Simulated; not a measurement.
**C$_{2}$H$_{10}$AlN: geometry relaxation (part 1 of 2)**

System: C$_{2}$H$_{10}$AlN.
Method: RKS PBE0-D4/def2-TZVP.

The geometry is a transition state displaced along its imaginary mode. The reaction was set up to form Al1–N6 and H2–H5 and to break Al1–H2 and H5–N6 (atoms counted from 1 in the order of the input); sticks are drawn by distance alone. Figures and captions count atoms from 1; the log counts them from 0 in places.

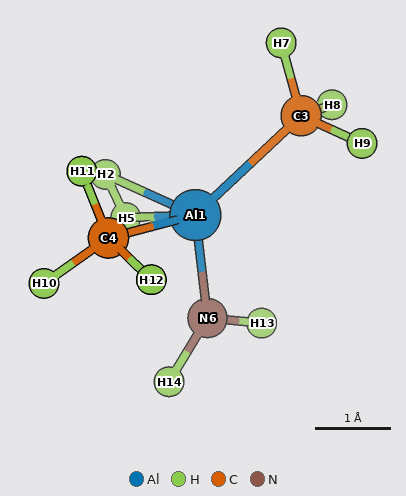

**Figure 1.** The input geometry (ball-and-stick view, seen at a tilt; atoms are numbered from 1 in the order of the input). Sticks mark near contacts. Bond lengths as drawn: Al–C 1.96 Å, Al–H 1.85 to 1.96 Å, Al–N 1.83 Å, C–H 1.09 to 1.10 Å, H–H 0.66 Å and H–N 1.01 Å.

**Summary**

| quantity | value |
| --- | --- |
| outcome | converged |
| total energy | −10319.0733 eV |
| mean-field energy | −10318.8803 eV |
| dispersion energy | −0.1930 eV |
| SCF solution under orbital rotations | stable |
| largest force (length of the vector) at the end | 0.002 eV/Å |
| dipole moment | 0.70 D |
| hardware | 4 threads of Arm Neoverse V1, 23 GiB of memory available, shared host |
| wall time | 60 s (CPU time 3.7 min) |
| peak memory | 0.47 GiB |

**Input**
```yaml
crystal:
  periodic: [false, false, false]
  atoms:
    - {symbol: Al, position_ang: [0.000829, -0.012736, -0.007791]}
    - {symbol: H, position_ang: [0.223325, 1.738551, 0.837675]}
    - {symbol: C, position_ang: [-0.185558, 0.392251, -1.915593]}
    - {symbol: C, position_ang: [1.444595, -1.102577, 0.744749]}
    - {symbol: H, position_ang: [-0.348562, 1.470643, 1.038376]}
    - {symbol: N, position_ang: [-1.524714, 0.116248, 1.000785]}
    - {symbol: H, position_ang: [0.735177, 0.690658, -2.423082]}
    - {symbol: H, position_ang: [-0.938272, 1.160933, -2.112436]}
    - {symbol: H, position_ang: [-0.534273, -0.523385, -2.415497]}
    - {symbol: H, position_ang: [1.513109, -1.023786, 1.832960]}
    - {symbol: H, position_ang: [2.438493, -0.911282, 0.333963]}
    - {symbol: H, position_ang: [1.211775, -2.153692, 0.521243]}
    - {symbol: H, position_ang: [-2.409513, 0.437300, 0.643639]}
    - {symbol: H, position_ang: [-1.626311, -0.279324, 1.920811]}
basis:
  gaussian: {orbitals: def2-TZVP}
hamiltonian: {xc: pbe0, dispersion: d4}
relax: {f_tol: 0.005, max_steps: 200}
```

Launch command:
```bash
dft run in.yaml --threads 4 --pin off --events-out ev --progress --plain --max-ram 9574MiB
```

**Output**
```
Functional definition: PBE0
  name "PBE0"
  cite "Adamo & Barone, J. Chem. Phys. 110, 6158 (1999) doi:10.1063/1.478522"
  cite "Perdew, Burke & Ernzerhof, Phys. Rev. Lett. 77, 3865 (1996) doi:10.1103/PhysRevLett.77.3865"
  parent pbe
  parameter a = 0.25
  parameter kappa = 0.804
  parameter beta = 0.06672455060314922
  exchange = (1 - a)*pbe_x(kappa = kappa, mu = beta*pi^2/3) + a*exact_x
  correlation = pbe_c(beta = beta)
1234 factors; their error is unknown
mean field evaluation 1: about -10301.2318 eV, gradient 9.0e1 eV
mean field evaluation 2: about -10288.7780 eV, gradient 1.1e2 eV
mean field evaluation 4: about -10317.9377 eV, gradient 6.8e0 eV
mean field evaluation 8: about -10318.0382 eV, gradient 2.4e-2 eV
mean field evaluation 16: about -10318.0423 eV, gradient 3.8e-5 eV
mean field -10318.04230193 eV, -379.1810607755 hartree, gradient 3.8e-5 eV, S^2 0.000000; 0 other end points of the search recorded, 0 dependent functions left out
the calculation of the forces begins
reference -10318.04233768 eV, -379.1810620893 hartree; 21, 21 occupied and 169, 169 virtual orbitals, 1234 factors
relax step   1: F+E_penalty+E_count = -10318.24078162 eV  Δ(F+E_penalty+E_count) = +0.000e0 eV  max|allowed force component| = 5.055e0 eV/Å  Δτ_max = 0.0000 Å  (26 SCF iters, accepted)
these checks for a lower state are left out or cut short: starts, cluster_reference, orbital_swaps, neighbouring_geometries, increment
1234 factors; their error is unknown
mean field -10318.56915245 eV, -379.2004221751 hartree, gradient 9.3e-6 eV, S^2 0.000000; 0 other end points of the search recorded, 0 dependent functions left out
[... from here on the field's lines of each further geometry are left out, up to the last ...]
relax step   2: F+E_penalty+E_count = -10318.76733502 eV  Δ(F+E_penalty+E_count) = -5.266e-1 eV  max|allowed force component| = 7.360e-1 eV/Å  Δτ_max = 0.1945 Å  (30 SCF iters, accepted)
relax step   3: F+E_penalty+E_count = -10318.93797765 eV  Δ(F+E_penalty+E_count) = -1.706e-1 eV  max|allowed force component| = 6.969e-1 eV/Å  Δτ_max = 0.1941 Å  (30 SCF iters, accepted)
relax step   4: F+E_penalty+E_count = -10319.03013778 eV  Δ(F+E_penalty+E_count) = -9.216e-2 eV  max|allowed force component| = 4.271e-1 eV/Å  Δτ_max = 0.1932 Å  (29 SCF iters, accepted)
relax step   5: F+E_penalty+E_count = -10319.05187257 eV  Δ(F+E_penalty+E_count) = -2.173e-2 eV  max|allowed force component| = 2.535e-1 eV/Å  Δτ_max = 0.2000 Å  (29 SCF iters, accepted)
relax step   6: F+E_penalty+E_count = -10319.06655272 eV  Δ(F+E_penalty+E_count) = -1.468e-2 eV  max|allowed force component| = 2.581e-1 eV/Å  Δτ_max = 0.1887 Å  (29 SCF iters, accepted)
relax step   7: F+E_penalty+E_count = -10319.06974332 eV  Δ(F+E_penalty+E_count) = -3.191e-3 eV  max|allowed force component| = 1.097e-1 eV/Å  Δτ_max = 0.0455 Å  (29 SCF iters, accepted)
relax step   8: F+E_penalty+E_count = -10319.07170640 eV  Δ(F+E_penalty+E_count) = -1.963e-3 eV  max|allowed force component| = 1.649e-2 eV/Å  Δτ_max = 0.0326 Å  (29 SCF iters, accepted)
relax step   9: F+E_penalty+E_count = -10319.07213410 eV  Δ(F+E_penalty+E_count) = -4.277e-4 eV  max|allowed force component| = 5.079e-3 eV/Å  Δτ_max = 0.0268 Å  (29 SCF iters, accepted)
relax step  10: F+E_penalty+E_count = -10319.07099786 eV  Δ(F+E_penalty+E_count) = +1.136e-3 eV  max|allowed force component| = 1.528e-1 eV/Å  Δτ_max = 0.1063 Å  (28 SCF iters, rejected (line search))
relax step  11: F+E_penalty+E_count = -10319.07177152 eV  Δ(F+E_penalty+E_count) = +3.626e-4 eV  max|allowed force component| = 1.366e-1 eV/Å  Δτ_max = 0.0243 Å  (30 SCF iters, rejected (line search))
relax step  12: F+E_penalty+E_count = -10319.07228953 eV  Δ(F+E_penalty+E_count) = -1.554e-4 eV  max|allowed force component| = 5.489e-3 eV/Å  Δτ_max = 0.0121 Å  (30 SCF iters, accepted)
relax step  13: F+E_penalty+E_count = -10319.07198112 eV  Δ(F+E_penalty+E_count) = +3.084e-4 eV  max|allowed force component| = 1.119e-1 eV/Å  Δτ_max = 0.0958 Å  (28 SCF iters, rejected (line search))
relax step  14: F+E_penalty+E_count = -10319.07273136 eV  Δ(F+E_penalty+E_count) = -4.418e-4 eV  max|allowed force component| = 6.016e-3 eV/Å  Δτ_max = 0.0466 Å  (28 SCF iters, accepted)
relax step  15: F+E_penalty+E_count = -10319.07290920 eV  Δ(F+E_penalty+E_count) = -1.778e-4 eV  max|allowed force component| = 4.365e-2 eV/Å  Δτ_max = 0.0488 Å  (29 SCF iters, accepted)
relax step  16: F+E_penalty+E_count = -10319.07303886 eV  Δ(F+E_penalty+E_count) = -1.297e-4 eV  max|allowed force component| = 2.006e-2 eV/Å  Δτ_max = 0.0049 Å  (31 SCF iters, accepted)
relax step  17: F+E_penalty+E_count = -10319.07313206 eV  Δ(F+E_penalty+E_count) = -9.321e-5 eV  max|allowed force component| = 2.069e-3 eV/Å  Δτ_max = 0.0097 Å  (30 SCF iters, accepted)
relax step  18: F+E_penalty+E_count = -10319.07322398 eV  Δ(F+E_penalty+E_count) = -9.192e-5 eV  max|allowed force component| = 4.828e-3 eV/Å  Δτ_max = 0.0290 Å  (28 SCF iters, accepted)
relax step  19: F+E_penalty+E_count = -10319.07325073 eV  Δ(F+E_penalty+E_count) = -2.675e-5 eV  max|allowed force component| = 1.983e-2 eV/Å  Δτ_max = 0.0358 Å  (28 SCF iters, accepted)
relax step  20: F+E_penalty+E_count = -10319.07327576 eV  Δ(F+E_penalty+E_count) = -2.503e-5 eV  max|allowed force component| = 5.896e-3 eV/Å  Δτ_max = 0.0037 Å  (31 SCF iters, accepted)
relax step  21: F+E_penalty+E_count = -10319.07328233 eV  Δ(F+E_penalty+E_count) = -6.569e-6 eV  max|allowed force component| = 3.022e-3 eV/Å  Δτ_max = 0.0044 Å  (31 SCF iters, accepted)
the calculation of the forces begins
reference -10318.88028214 eV, -379.2118559802 hartree; 21, 21 occupied and 169, 169 virtual orbitals, 1234 factors
relax step  22: F+E_penalty+E_count = -10319.07328311 eV  Δ(F+E_penalty+E_count) = -7.766e-7 eV  max|allowed force component| = 1.727e-3 eV/Å  Δτ_max = 0.0073 Å  (31 SCF iters, accepted)
```

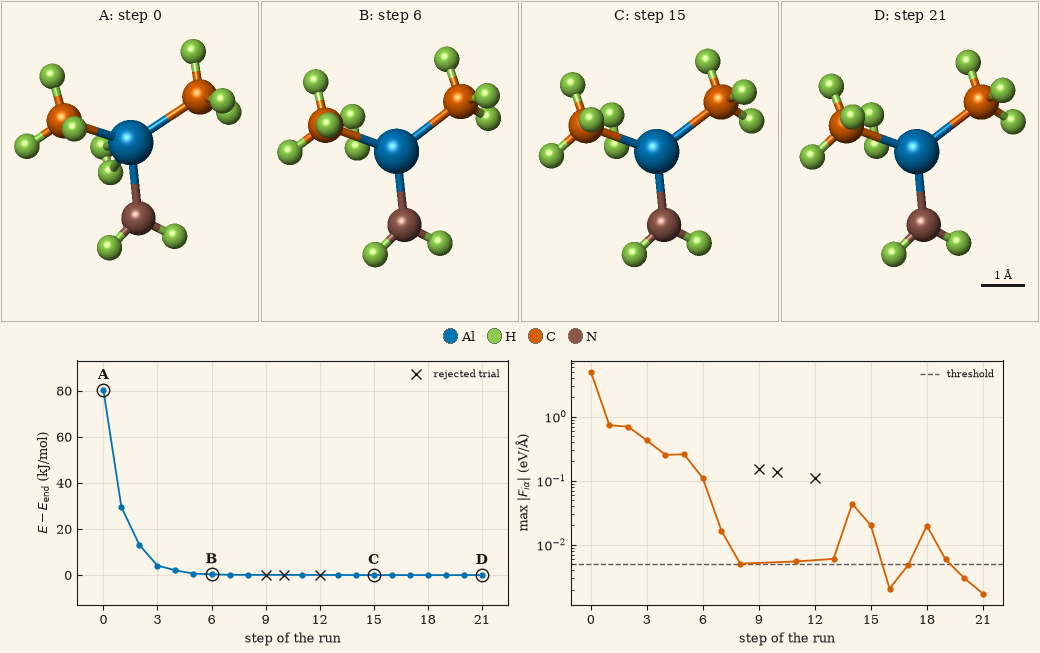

**Figure 2.** Frames of the relaxation (ball-and-stick view, seen at a tilt) above the curves, on which the letters mark them (the first geometry is step 0 here and step 1 in the log).

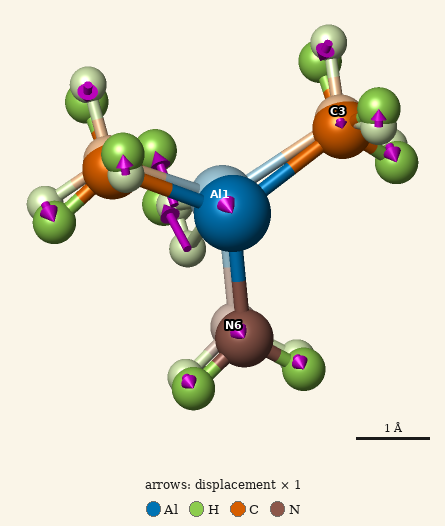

**Figure 3.** Start (faint) and end (solid) with the displacements as pink arrows, at true length (ball-and-stick view, seen at a tilt). The two geometries are laid on each other by the best rigid fit. H5 moves most after the best rigid fit: 0.93 Å. Largest moves by element: H 0.93 Å, Al 0.38 Å, N 0.33 Å, C 0.14 Å. Among the contacts that change: Al1–H2 1.957 → 2.845 Å, Al1–H5 1.849 → 2.695 Å, H2–H5 0.663 → 0.749 Å, Al1–N6 1.833 → 1.777 Å. Among the angles that change: Al1–C3–H7 115.4° → 111.6°, Al1–C3–H9 107.5° → 111.0°, C3–Al1–N6 116.2° → 118.2°. Over 21 geometry steps the energy falls by 80.3 kJ/mol. The largest force component goes from 5.1 to 0.0017 eV/Å. The line search rejected the trial steps at points 9, 10, 12 (counted from 0) and went back. (Atoms are counted from 1 in the order of the input.)

```
1234 factors; their error is unknown
mean field -10318.88024540 eV, -379.2118546302 hartree, gradient 3.8e-5 eV, S^2 0.000000; 1 other end points of the search recorded, 0 dependent functions left out
the calculation of the forces begins
reference -10318.88028214 eV, -379.2118559802 hartree; 21, 21 occupied and 169, 169 virtual orbitals, 1234 factors
Total energy: -10319.07331984 eV, -379.2189499851 hartree
Atom 0 at    -0.237523    -0.306063    -0.026021 Å, force    -0.000607     0.001087     0.001113 eV/Å
Atom 1 at     0.956973     2.188260     0.640567 Å, force     0.000399    -0.000047    -0.000258 eV/Å
Atom 2 at    -0.297877     0.315588    -1.877421 Å, force    -0.000847    -0.001038     0.000395 eV/Å
Atom 3 at     1.325234    -1.167190     0.770243 Å, force    -0.001020     0.000357     0.000033 eV/Å
Atom 4 at     0.304669     2.124827     1.003775 Å, force    -0.000301     0.000025     0.000168 eV/Å
Atom 5 at    -1.709307    -0.159600     0.958289 Å, force     0.000560    -0.001727    -0.001560 eV/Å
Atom 6 at     0.597120     0.888739    -2.138966 Å, force     0.001294     0.000627    -0.000093 eV/Å
Atom 7 at    -1.167071     0.947455    -2.079457 Å, force    -0.000779     0.000658     0.000056 eV/Å
Atom 8 at    -0.341192    -0.528310    -2.574368 Å, force     0.000158    -0.000797    -0.000942 eV/Å
Atom 9 at     1.248780    -1.251482     1.857726 Å, force    -0.000233    -0.000008     0.001310 eV/Å
Atom 10 at     2.245661    -0.620092     0.543583 Å, force     0.001485     0.000988    -0.000468 eV/Å
Atom 11 at     1.460199    -2.179833     0.375139 Å, force     0.000147    -0.001223    -0.000719 eV/Å
Atom 12 at    -2.582093     0.227871     0.638473 Å, force    -0.000243     0.001511     0.000158 eV/Å
Atom 13 at    -1.803475    -0.480368     1.908239 Å, force    -0.000013    -0.000412     0.000808 eV/Å
Dipole moment:    -0.094362     0.062842     0.093074 e Å
```

**Trajectory as extended XYZ (Å, eV, eV/Å), 22 frames, from step=1 to step=22**
```
14
Properties=species:S:1:pos:R:3:forces:R:3 step=1 energy=-10318.24078
Al    0.0008   -0.0127   -0.0078   -0.5700  -0.6506  -0.0149
H     0.2233    1.7386    0.8377    5.0546   2.7184  -1.5776
C    -0.1856    0.3923   -1.9156   -0.0267   0.0047   0.0619
C     1.4446   -1.1026    0.7447   -0.0713   0.0410   0.0058
H    -0.3486    1.4706    1.0384   -3.9966  -1.3950   1.6703
N    -1.5247    0.1162    1.0008   -0.2034  -0.7334  -0.2926
H     0.7352    0.6907   -2.4231    0.0308   0.0106   0.0527
H    -0.9383    1.1609   -2.1124   -0.0034   0.0135  -0.0034
H    -0.5343   -0.5234   -2.4155    0.0266   0.0734   0.0549
H     1.5131   -1.0238    1.8330    0.0053   0.0070   0.0278
H     2.4385   -0.9113    0.3340   -0.0027   0.0595  -0.0309
H     1.2118   -2.1537    0.5212    0.0053   0.0775   0.0147
H    -2.4095    0.4373    0.6436   -0.1021  -0.1321   0.0493
H    -1.6263   -0.2793    1.9208   -0.1464  -0.0946  -0.0179
14
Properties=species:S:1:pos:R:3:forces:R:3 step=2 energy=-10318.76734
Al   -0.0425   -0.0468   -0.0004   -0.4788  -0.4505   0.0408
H     0.3851    1.8372    0.7936    0.7360   0.4474  -0.2009
C    -0.1950    0.3936   -1.9024   -0.0286  -0.0019   0.0444
C     1.4303   -1.0968    0.7499   -0.0538   0.0183   0.0091
H    -0.2707    1.5435    1.0315   -0.2917   0.2392   0.3132
N    -1.5756    0.0370    0.9875    0.2818  -0.2735  -0.3289
H     0.7363    0.6927   -2.3918    0.0102   0.0013   0.0823
H    -0.9418    1.1660   -2.1070   -0.0028   0.0067   0.0080
H    -0.5363   -0.5160   -2.4146    0.0045   0.0389  -0.0076
H     1.5083   -1.0180    1.8379   -0.0067   0.0100   0.0096
H     2.4178   -0.8882    0.3289   -0.0482   0.0612  -0.0225
H     1.2137   -2.1503    0.5274    0.0265   0.0159   0.0228
H    -2.4561    0.3811    0.6416   -0.0574  -0.0714   0.0418
H    -1.6735   -0.3351    1.9177   -0.0910  -0.0417  -0.0121
14
Properties=species:S:1:pos:R:3:forces:R:3 step=3 energy=-10318.93798
Al   -0.0949   -0.1123   -0.0051   -0.3878  -0.2206   0.1141
H     0.5500    1.9253    0.7417   -0.4997  -0.1343   0.2315
C    -0.2215    0.3879   -1.8911    0.0058  -0.0355  -0.0216
C     1.4053   -1.1035    0.7634    0.0042  -0.0395  -0.0256
H    -0.1386    1.6745    1.0239    0.6969   0.4421  -0.1800
N    -1.6117   -0.0270    0.9736    0.2696  -0.1232  -0.2344
H     0.7286    0.7044   -2.3335   -0.0262  -0.0147   0.0462
H    -0.9577    1.1737   -2.0845    0.0050  -0.0051   0.0255
H    -0.5506   -0.4977   -2.4523    0.0296   0.0704   0.0004
H     1.4830   -1.0048    1.8502   -0.0199   0.0155  -0.0112
H     2.3782   -0.8433    0.3341   -0.0547   0.0111   0.0035
H     1.2435   -2.1705    0.5548    0.0483   0.0614   0.0239
H    -2.4967    0.3042    0.6262   -0.0266  -0.0223   0.0295
H    -1.7166   -0.4110    1.8984   -0.0447  -0.0052  -0.0018
14
Properties=species:S:1:pos:R:3:forces:R:3 step=4 energy=-10319.03014
Al   -0.1561   -0.1952   -0.0141   -0.0456  -0.0509  -0.0003
H     0.6724    2.0246    0.7222   -0.3463  -0.1008   0.1562
C    -0.2405    0.3736   -1.8832    0.0008  -0.0686  -0.0690
C     1.3833   -1.1149    0.7662    0.0225  -0.0962  -0.0344
H    -0.0039    1.8129    1.0189    0.4271   0.2318  -0.1323
N    -1.6506   -0.0975    0.9578    0.0485  -0.0647  -0.0657
H     0.7248    0.7097   -2.2789   -0.0582  -0.0352   0.0565
H    -0.9672    1.1726   -2.0581   -0.0006  -0.0161   0.0196
H    -0.5539   -0.4818   -2.4993    0.0388   0.1027   0.0211
H     1.4551   -0.9915    1.8510   -0.0235   0.0018  -0.0145
H     2.3407   -0.8045    0.3322   -0.0887  -0.0067   0.0119
H     1.2841   -2.1936    0.5751    0.0516   0.1013   0.0345
H    -2.5335    0.2499    0.6201   -0.0056  -0.0065   0.0214
H    -1.7547   -0.4644    1.8898   -0.0209   0.0082  -0.0049
14
Properties=species:S:1:pos:R:3:forces:R:3 step=5 energy=-10319.05187
Al   -0.1677   -0.2204   -0.0218   -0.1869  -0.2535  -0.0259
H     0.7256    2.0981    0.7343   -0.0905   0.0222   0.0683
C    -0.2544    0.3436   -1.8928    0.0401   0.1240   0.0218
C     1.3702   -1.1434    0.7583    0.0580   0.1051   0.0459
H     0.0628    1.9906    1.0818    0.1560   0.0099  -0.0912
N    -1.6699   -0.1546    0.9367    0.0850   0.0434  -0.0287
H     0.7121    0.7105   -2.2551   -0.0396  -0.0093  -0.0035
H    -0.9915    1.1370   -2.0540    0.0206  -0.0250  -0.0066
H    -0.5380   -0.4931   -2.5418    0.0132   0.0038   0.0482
H     1.4208   -1.0208    1.8452    0.0054  -0.0126  -0.0295
H     2.3181   -0.7879    0.3401   -0.0238  -0.0210   0.0244
H     1.3217   -2.2206    0.5607   -0.0256   0.0390  -0.0160
H    -2.5424    0.2354    0.6224   -0.0350   0.0133  -0.0508
H    -1.7674   -0.4745    1.8856    0.0230  -0.0393   0.0437
14
Properties=species:S:1:pos:R:3:forces:R:3 step=6 energy=-10319.06655
Al   -0.2358   -0.3137   -0.0319    0.2581   0.0558  -0.1277
H     0.8732    2.1200    0.6538    0.0515   0.0149  -0.0231
C    -0.2762    0.3501   -1.8751    0.0438  -0.0666  -0.0787
C     1.3483   -1.1376    0.7752    0.0564  -0.0850  -0.0622
H     0.2247    2.0677    1.0232   -0.0387  -0.0046   0.0210
N    -1.7155   -0.2142    0.9316   -0.1918   0.0140   0.1258
H     0.6995    0.7479   -2.1856   -0.1152  -0.0701   0.0450
H    -1.0149    1.1452   -2.0174    0.0016  -0.0365   0.0083
H    -0.5293   -0.4556   -2.5803    0.0422   0.1218   0.0859
H     1.3815   -1.0021    1.8611   -0.0210  -0.0193  -0.0286
H     2.2785   -0.7233    0.3633   -0.1287  -0.0579   0.0332
H     1.3714   -2.2212    0.5846    0.0128   0.1587   0.0329
H    -2.5901    0.1732    0.6170   -0.0012   0.0018  -0.0420
H    -1.8151   -0.5366    1.8803    0.0302  -0.0272   0.0103
```
